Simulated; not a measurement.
## Collinear magnetic orders of GdTlTe2

Wanted: the moments of GdTlTe2 and the energy of each order that was tried.

Method: LDA with U = 6 eV on Gd f; plane-wave spin-polarised DFT, collinear, default PAW files, self-consistent single point.

In doubt: couplings from runs with rigid moments are approximate, which bears on exchange couplings and what follows from them.

### 1. The starting structure

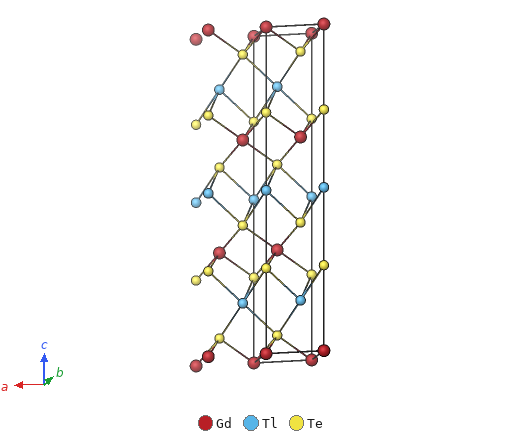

The starting structure, seen from a free direction (gadolinium red, thallium blue, tellurium yellow). 2×1×1 cells are drawn. This picture shows the conventional cell, with its axes. Bonds to atoms that aren't drawn are left out. Some periodic images of atoms are drawn too.

### 2. Start 1: ferro +

A self-consistent run from these starting moments shows which magnetic state they lead to.

All moments start parallel, the simplest order.

Input file input.yaml:

```yaml
crystal:
  lattice:
    - [2.2461994078, 1.2968438328, 8.1286502263]
    - [-2.2461994078, 1.2968438328, 8.1286502263]
    - [0.0, -2.5936876655, 8.1286502263]
  atoms:
    - { symbol: Gd, position: [0.0, 0.0, 0.0], spin: 7.0 }
    - { symbol: Tl, position: [0.5, 0.5, 0.5] }
    - { symbol: Te, position: [0.7384081, 0.7384081, 0.7384081] }
    - { symbol: Te, position: [0.2615919, 0.2615919, 0.2615919] }
magnetization:
  spin_polarized: true
kpoints:
  mp_grid: { grid: [8, 8, 8] }
hamiltonian:
  xc: lda
  hubbard:
    sites: [{ species: Gd, l: f, u_eff: 6.0 }]
    projectors: ortho-atomic
scf:
  occupations: { method: fermi_dirac, width: 0.05 }
  lower_state_search: "off"
checkpoint:
  write: ground.run
  compress: false
  write_wavefunctions: false
  write_every: 100000
```

Command:

```sh
> dft run input.yaml --threads 4 --pin off --max-ram 8192MiB --backend cpu --events-out ev --progress --plain --runs-dir out
```

Numbers of over 12 decimals in the logs are rounded to 6 here.

Log:

```text
basis.fft_grid_basis auto: the FFT boxes are laid along the combinations [[1, 0, -1], [0, 1, -1], [0, 0, 1]] of the cell's own vectors, 4.492, 4.492 and 8.532 Å long. The dense box has 32×32×60 points. Along the cell's own vectors, as sized, it would have 60×60×60, 3.52 times as many. Of the 12 symmetry operations that the crystal satisfies within crystal.symmetry.tolerance (time reversal apart; of a slab, those that [...]
Engine: dft, aarch64-unknown-linux-gnu
Pseudopotentials: kind: paw
Pseudopotential: Gd, paw, valence charge 18, recommended cutoff 420 eV (normal), Gd.paw
Pseudopotential: Tl, paw, valence charge 13, recommended cutoff 420 eV (normal), Tl.paw
Pseudopotential: Te, paw, valence charge 16, recommended cutoff 420 eV (normal), Te.paw
Functional definition: SPW92
  exchange = slater_x
  correlation = pw_c
Crystal: 4 atoms, lattice volume = 142.071 Å³
Basis set: ecut = 420 eV, 2799 PW (Γ), FFT grids on a1−a3, a2−a3, a3
Bands: 42, of which v1, the nominal top of the filled ones, is band 32 counted from 1 (31 counted from 0)
Symmetry: 12 space group operations
Space group: R-3m (ITA 166), of the structure as read, at distance tolerance 5.2e-5 Å
Magnetic group: BNS 166.97 (UNI 1327), of the structure as read, at distance tolerance 5.2e-5 Å
k-points: 65 of 512
Non-local potential: Gd, projectors of the file, l = 0: 3, l = 1: 2, l = 2: 2, l = 3: 3
Non-local potential: Tl, projectors of the file, l = 0: 2, l = 1: 2, l = 2: 2, l = 3: 1
Non-local potential: Te, projectors of the file, l = 0: 2, l = 1: 2, l = 2: 2, l = 3: 2
PAW form: soft (Blöchl's): semilocal exchange-correlation on the pseudo side does not see the compensation charge
PAW frozen core: Gd, regenerated for the run's functional, and the local potential with it (the file was generated under x = pbe(κ = 0.804, μ = 0.219515), c = pbe(β = 0.066725))
PAW frozen core: Tl, regenerated for the run's functional, and the local potential with it (the file was generated under x = pbe(κ = 0.804, μ = 0.219515), c = pbe(β = 0.066725))
PAW frozen core: Te, regenerated for the run's functional, and the local potential with it (the file was generated under x = pbe(κ = 0.804, μ = 0.219515), c = pbe(β = 0.066725))
PAW one-centre angular grid: Gd, 590 points (default); XC on 64 Gauss nodes
PAW one-centre angular grid: Tl, 590 points (default); XC on 64 Gauss nodes
PAW one-centre angular grid: Te, 590 points (default); XC on 64 Gauss nodes
Initial density: superposition of atomic densities (chi_scale 0.1, normalization cell, long waves kept (reshape's long-wave potential 0.12 eV rms))
Starting moments: Σ|m| = 7 μB on 1 of 4 sites
Initial wavefunctions: pseudopotential atomic-orbital guess
Functional: x = slater, c = lda
SCF iter   1: F=—  HF=-33930.152600 eV  |F-HF|=—  |Δ(HF+E_count)|=         —  Δρ=1.38e-1 (↑1.21e-1 ↓1.38e-1)  dr2=7.35e0  dr2_m=2.16e1  M=7.056 μB ∫|m|=7.717 μB  β_m=1.00  ethr=3.10e-3  ⟨swp⟩=6.5  Hψ=20511  notcnv=0
preconditioner: auto → Kerker (q_TF=auto, 2.382 Å⁻¹)  [metal: Δε(μ)=0.005 eV  Ē_g=8.410 eV  σ=0.050 eV  W_gap=0.03  n_scr=30 (ndim 8)  ℏωp=18.4 eV  f_vac=0.011  D(μ)=0.94/eV (n_scr^D=2)]
spin=Collinear: Kerker preconditioning applied to the charge; magnetization (m = ρ↑ − ρ↓) channel mixes plain (no charge-response kernel on spin).
SCF iter   2: F=—  HF=-33926.385152 eV  |F-HF|=—  |Δ(HF+E_count)|=    3.77e0  Δρ=1.77e-2 (↑1.17e-2 ↓1.77e-2)  dr2=4.92e0  dr2_m=8.74e-2  M=7.003 μB ∫|m|=7.446 μB  β_m=0.30  ethr=3.10e-3  ⟨swp⟩=2.0  Hψ=11844  notcnv=0  defer=123
SCF iter   3: F=—  HF=-33929.132449 eV  |F-HF|=—  |Δ(HF+E_count)|=    2.75e0  Δρ=1.33e-2 (↑1.33e-2 ↓9.76e-3)  dr2=6.36e-1  dr2_m=1.38e-1  M=7.000 μB ∫|m|=7.356 μB  β_m=1.00  ethr=3.10e-3  ⟨swp⟩=3.6  Hψ=11560  notcnv=0  defer=130
SCF iter   4: F=—  HF=-33930.084862 eV  |F-HF|=—  |Δ(HF+E_count)|=   9.52e-1  Δρ=5.08e-3 (↑5.08e-3 ↓3.43e-3)  dr2=1.51e-1  dr2_m=4.80e-3  M=7.000 μB ∫|m|=7.296 μB  β_m=1.00  ethr=1.01e-3  ⟨swp⟩=3.1  Hψ=8836  notcnv=0  defer=138
SCF iter   5: F=—  HF=-33930.771799 eV  |F-HF|=—  |Δ(HF+E_count)|=   6.87e-1  Δρ=2.05e-3 (↑2.05e-3 ↓1.82e-3)  dr2=2.77e-2  dr2_m=4.61e-4  M=7.000 μB ∫|m|=7.288 μB  β_m=0.30  ethr=2.39e-4  ⟨swp⟩=3.2  Hψ=11089  notcnv=0  defer=138
Mixer restart at iter 5: flushing history
spin-set hold released at iteration 5 (site moments contracting): the magnetisation degrees of freedom join the quasi-Newton model from the next iteration; the mixer history was flushed
SCF iter   6: F=—  HF=-33931.138969 eV  |F-HF|=—  |Δ(HF+E_count)|=   3.67e-1  Δρ=1.66e-3 (↑1.65e-3 ↓1.66e-3)  dr2=2.14e-2  dr2_m=4.97e-4  M=7.000 μB ∫|m|=7.283 μB  β_m=0.65  ethr=4.39e-5  ⟨swp⟩=2.0  Hψ=9853  notcnv=0  defer=138
SCF iter   7: F=—  HF=-33931.508040 eV  |F-HF|=—  |Δ(HF+E_count)|=   3.69e-1  Δρ=1.43e-3 (↑1.43e-3 ↓5.07e-4)  dr2=7.31e-3  dr2_m=6.85e-4  M=7.000 μB ∫|m|=7.271 μB  β_m=0.58  ethr=3.39e-5  ⟨swp⟩=2.6  Hψ=11759  notcnv=0  defer=137
SCF iter   8: F=—  HF=-33931.505633 eV  |F-HF|=—  |Δ(HF+E_count)|=   2.41e-3  Δρ=4.83e-4 (↑4.83e-4 ↓4.83e-4)  dr2=4.63e-3  dr2_m=9.09e-5  M=7.000 μB ∫|m|=7.273 μB  β_m=0.79  ethr=1.16e-5  ⟨swp⟩=2.4  Hψ=10158  notcnv=0  defer=141
SCF iter   9: F=—  HF=-33931.505370 eV  |F-HF|=—  |Δ(HF+E_count)|=   2.63e-4  Δρ=2.71e-4 (↑2.71e-4 ↓2.50e-4)  dr2=2.18e-3  dr2_m=5.79e-6  M=7.000 μB ∫|m|=7.274 μB  β_m=0.89  ethr=7.36e-6  ⟨swp⟩=1.5  Hψ=5782  notcnv=0  defer=144
SCF iter  10: F=—  HF=-33931.505036 eV  |F-HF|=—  |Δ(HF+E_count)|=   3.33e-4  Δρ=7.38e-5 (↑7.38e-5 ↓6.61e-5)  dr2=2.19e-4  dr2_m=6.80e-7  M=7.000 μB ∫|m|=7.274 μB  β_m=0.95  ethr=3.47e-6  ⟨swp⟩=1.9  Hψ=6247  notcnv=0  defer=144
SCF iter  11: F=—  HF=-33931.504995 eV  |F-HF|=—  |Δ(HF+E_count)|=   4.16e-5  Δρ=1.54e-5 (↑1.54e-5 ↓1.54e-5)  dr2=4.27e-6  dr2_m=8.30e-9  M=7.000 μB ∫|m|=7.274 μB  β_m=0.97  ethr=3.48e-7  ⟨swp⟩=2.0  Hψ=6347  notcnv=0  defer=144
SCF iter  12: F=—  HF=-33931.504997 eV  |F-HF|=—  |Δ(HF+E_count)|=   1.92e-6  Δρ=5.32e-6 (↑4.79e-6 ↓5.32e-6)  dr2=2.13e-7  dr2_m=1.88e-9  M=7.000 μB ∫|m|=7.273 μB  β_m=0.99  ethr=6.78e-9  ⟨swp⟩=2.0  Hψ=9413  notcnv=0  defer=144
SCF iter  13: F=-33931.504997 eV  HF=-33931.504997 eV  |F-HF|=2.48e-8  |Δ(HF+E_count)|=   1.47e-8  Δρ=1.85e-6 (↑1.83e-6 ↓1.85e-6)  dr2=2.90e-8  dr2_m=1.13e-10  M=7.000 μB ∫|m|=7.273 μB  ethr=1.59e-10  ⟨swp⟩=3.0  Hψ=13765  notcnv=0
SCF 1 converged in 13 iterations: F = -33931.504997 eV  dr2 = 2.90e-8
  greatest PAW one-centre occupation: 0.999 electrons in one spin orbital (limit 2), on the Te atom at site 3 (counted from 0), in its partial waves of l = 2
SCF converged after 13 iterations
Magnetization: 7.0001 μB (35.0000 up, 28.0000 down)
Absolute magnetization: 7.2738 μB (∫|ρ↑−ρ↓|, with the PAW one-centre terms)
Spin contamination: 0.0158 ħ² per cell (⟨S²⟩ above its minimum at these occupations)
Per-site moments (μB) at R_I (Å): [(7.051438, 1.290532), (-0.012184, 1.434036), (-0.042827, 1.290532), (-0.042827, 1.290532)]
Free energy (F): -33931.504997 eV
Harris-Foulkes:  -33931.504997 eV  (|F-HF|=2.48e-8)
Internal energy: -33931.504823 eV  (E = F + TS)
E sigma→0 (E₀):  -33931.504910 eV
Entropy (-TS):   -0.000174 eV (-0.044 meV/atom)
Fermi energy:    8.668374 eV
--- Per-component energies (eV) ---
  E_band       = -673.199460
  E_kinetic    = 1097.879029
  E_local      = -6337.315603  (includes V_loc(G=0)·N_el)
  E_nonlocal   = 5.632915
  E_hartree    = 3166.604502
  E_xc         = -708.199969
  E_vxc        = -605.413276  (∫ρ·V_xc dr)
  E_hubbard    = 0.122484  (on-site DFT+U / exact-exchange correction)
  E_vhub       = -20.836413  (the Hubbard potential's part of the band-sum identity)
  E_paw        = -25131.952772  (= ΣΔE_a)
  E_vpaw       = -1146.352870  (= ΣTr[D̂ρ^β])
  E_aug_tail   = -0.000390  (compensation charges beyond the density's cutoff)
  E_ewald      = -6026.769813
  E_core_change = 2.494795  (= ΣΔE_core)
  E_smearing   = -0.000174  (= −TS)
  E_closure    = 0.000000  (closes the sum)
  Σ components = -33931.504997   (vs F -33931.504997, Δ=0.00e0)
Occupation matrices written to <dir>
```

It took 13 s on 4 threads of Arm Neoverse V2, shared host; peak memory 0.96 GiB.

The column dr2 measures how far the density is from self-consistency, as an energy; F and HF (Harris–Foulkes) agree once it is small.

Site moment by atom:

```
atom  site moment (μB)
 Gd1              7.05
 Tl2             -0.01
 Te3             -0.04
 Te4             -0.04
```

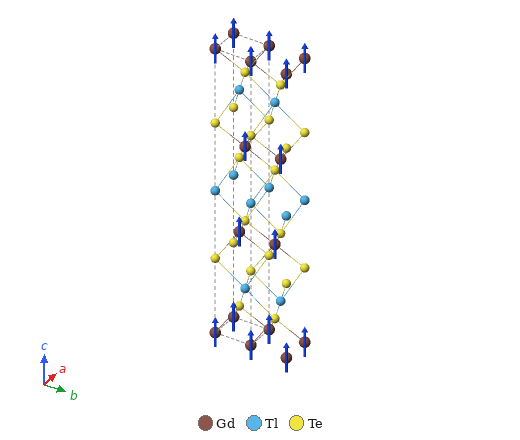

Site moment as arrows, the longest 7.05 μB. Up and down stand for the sign. Arrows give size and sign along the axis of quantisation, drawn up and down the page. Bonds to atoms that aren't drawn are left out. 1×2×1 conventional cells are drawn. Some periodic images of atoms are drawn too.

The run ends ferromagnetic, with moments up to 7.05 μB.

### 3. Run 2 (antiferro q=(0,0,1/2) +−)

Wavevectors q are in fractions of the reciprocal vectors of the first cell as typed.

Opposed moments come next; the k mesh has the same density, so that energies compare.

The cell is doubled to 8 atoms to hold this order.

input.yaml, the sections that differ from step 2:

```yaml
crystal:
  lattice:
    - [2.2461994078, 1.2968438328, 8.1286502263]
    - [-2.2461994078, 1.2968438328, 8.1286502263]
    - [0.0, -5.187375331, 16.2573004526]
  atoms:
    - { symbol: Gd, position: [0.0, 0.0, 0.0], spin: 7.0 }
    - { symbol: Gd, position: [0.0, 0.0, 0.5], spin: -7.0 }
    - { symbol: Tl, position: [0.5, 0.5, 0.25] }
    - { symbol: Tl, position: [0.5, 0.5, 0.75] }
    - { symbol: Te, position: [0.7384081, 0.7384081, 0.36920405] }
    - { symbol: Te, position: [0.7384081, 0.7384081, 0.86920405] }
    - { symbol: Te, position: [0.2615919, 0.2615919, 0.13079595] }
    - { symbol: Te, position: [0.2615919, 0.2615919, 0.63079595] }
kpoints:
  mp_grid: { grid: [8, 8, 4] }
# magnetization, hamiltonian, scf, checkpoint: as in step 2
```

Log:

```text
[...]
Crystal: 8 atoms, lattice volume = 284.142 Å³
Basis set: ecut = 420 eV, 5577 PW (Γ), FFT grids on a1−a2, a2, −a1−a2+a3
Bands: 84, of which v1, the nominal top of the filled ones, is band 63 counted from 1 (62 counted from 0)
Symmetry: 4 space group operations
[...]
k-points: 78 of 256
[...]
Starting moments: Σ|m| = 14 μB on 2 of 8 sites
Starting magnetic order: antiferromagnet; a translation exchanges its spin sublattices: spin-degenerate at every k-point
[...]
SCF iter   1: F=—  HF=-67860.452441 eV  |F-HF|=—  |Δ(HF+E_count)|=         —  Δρ=1.30e-1 (↑1.30e-1 ↓1.30e-1)  dr2=1.49e1  dr2_m=4.33e1  M=0.000 μB ∫|m|=15.313 μB  β_m=1.00  ethr=3.10e-3  ⟨swp⟩=6.0  Hψ=24089  notcnv=0  defer=3
[...]
SCF iter   2: F=—  HF=-67852.690195 eV  |F-HF|=—  |Δ(HF+E_count)|=    7.76e0  Δρ=1.48e-2 (↑1.48e-2 ↓1.48e-2)  dr2=9.86e0  dr2_m=1.65e-1  M=0.000 μB ∫|m|=14.796 μB  β_m=0.30  ethr=3.10e-3  ⟨swp⟩=2.1  Hψ=13877  notcnv=0  defer=247
[...]
spin=Collinear: Resta preconditioning applied to the charge; magnetization (m = ρ↑ − ρ↓) channel mixes plain (no charge-response kernel on spin).
SCF iter   3: F=—  HF=-67858.134826 eV  |F-HF|=—  |Δ(HF+E_count)|=    5.44e0  Δρ=1.12e-2 (↑1.12e-2 ↓1.12e-2)  dr2=9.90e-1  dr2_m=2.60e-1  M=0.000 μB ∫|m|=14.626 μB  β_m=1.00  ethr=3.10e-3  ⟨swp⟩=3.7  Hψ=15425  notcnv=0  defer=221
[...]
SCF iter  13: F=-67863.015133 eV  HF=-67863.015133 eV  |F-HF|=1.57e-9  |Δ(HF+E_count)|=   8.80e-9  Δρ=6.29e-7 (↑6.29e-7 ↓6.29e-7)  dr2=6.43e-9  dr2_m=3.82e-11  M=0.000 μB ∫|m|=14.464 μB  ethr=5.11e-11  ⟨swp⟩=1.0  Hψ=17743  notcnv=0
SCF 1 converged in 13 iterations: F = -67863.015133 eV  dr2 = 6.43e-9
[...]
SCF converged after 13 iterations
an eigenvalue changed by more than its tolerance at an iteration that met the thresholds in force, so the SCF went on 1 time: the last check found none over its tolerance
Magnetization: 0.0000 μB (63.0000 up, 63.0000 down)
Absolute magnetization: 14.4659 μB (∫|ρ↑−ρ↓|, with the PAW one-centre terms)
[...]
Per-site moments (μB) at R_I (Å): [(7.062115, 1.290532), (-7.062115, 1.290532), (-6.341681697344172e-16, 1.434036), (7.566979402016977e-16, 1.434036), (0.013045, 1.290532), (-0.013045, 1.290532), (-0.013045, 1.290532), (0.013045, 1.290532)]
Free energy (F): -67863.015133 eV
[...]
Internal energy: -67863.015030 eV  (E = F + TS)
E sigma→0 (E₀):  -67863.015082 eV
Entropy (-TS):   -0.000103 eV (-0.013 meV/atom)
Fermi energy:    8.720444 eV
[...]
Occupation matrices written to <dir>
```

Wall time 39 s (4 threads); peak memory 2.9 GiB; 2.6 min of CPU time.

Site moment by atom:

```
atom  site moment (μB)
 Gd1              7.06
 Gd2             -7.06
 Tl3              0.00
 Tl4              0.00
 Te5              0.01
 Te6             -0.01
 Te7             -0.01
 Te8              0.01
```

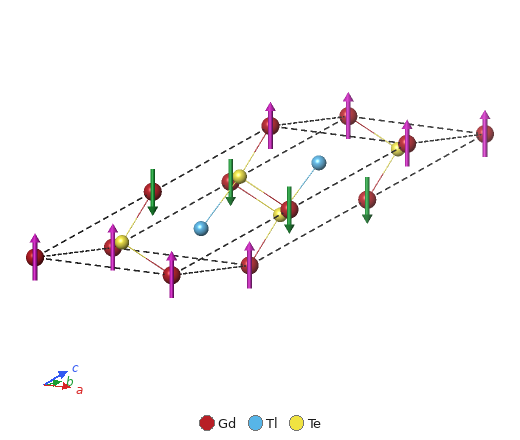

Site moment as arrows, the longest 7.06 μB. Up and down stand for the sign. Arrows give size and sign along the axis of quantisation, drawn up and down the page. The two directions have two colours. Bonds to atoms that aren't drawn are left out. Some periodic images of atoms are drawn too.

The run ends antiferromagnetic, with moments up to 7.06 μB, 0.642 meV an atom below the first run in free energy.

### 4. Ranking

Lowest of the starts tried; no proof of the ground state. Ranking, by row:

```
             typed order        final state  order kept  energy over the lowest (meV an atom)  energy (meV a magnetic atom)  largest moment (μB)  net moment (μB a cell)  atoms
antiferro q=(0,0,1/2) +-  antiferromagnetic         yes                                     0                             0                7.062                       0      8
                 ferro +      ferromagnetic         yes                                 0.642                          2.57                7.051                       7      4
```

### 5. Outcome

```json
{
 "lowest state found": "antiferromagnetic (typed antiferro q=(0,0,1/2) +−)",
 "largest site moment in that state": "7.06 μB",
 "net moment a cell in that state": "0 μB",
 "next state": "ferromagnetic, 2.57 meV a magnetic atom higher"
}
```

What this shows: Of the runs that finished, the antiferromagnetic state from the start «antiferro q=(0,0,1/2) +−» lies lowest, with moments up to 7.06 μB, 2.6 meV a magnetic atom below the next, a ferromagnetic state. The moments on Gd change by no more than 1 % between the orders, so they keep their size. A coupling run on the lowest state with moments reads a negative rotation (-0.32 meV a cell at q = (0.38, -0.38, 0.00) of its cell, a point of a coarse mesh), so another order, collinear or not, may lie lower; for orders in the ranking the self-consistent energies outweigh this reading.

Caveats: Only 2 distinct end states were reached, which is no proof of the ground state: further patterns and wavevectors are not in the ranking. The cell is a computed entry of a database, at its computed volume; whether it is the phase that this substance takes at low temperature was not checked, so the results belong to this structure alone. The program's own search for lower states was off in the run that this rests on. The 4f shell is half filled, so it carries no orbital moment to first order.

[Logs and program files are shortened in this print: banners, set-up blocks, solver, clock and traceback lines can be left out without a mark of their own.]

[Logs are printed without paths, hosts, clocks, repeated set-up lines and the standing remarks that a program may print on its own settings, such as how far it seeks lower states.]

[Hosts, paths, dates, database ids (printed as entryN), source tags and the programs' standing remarks are cut or masked in the printed files.]

[Where a cell is said to come from a database of computed structures, the database is the Materials Project.]
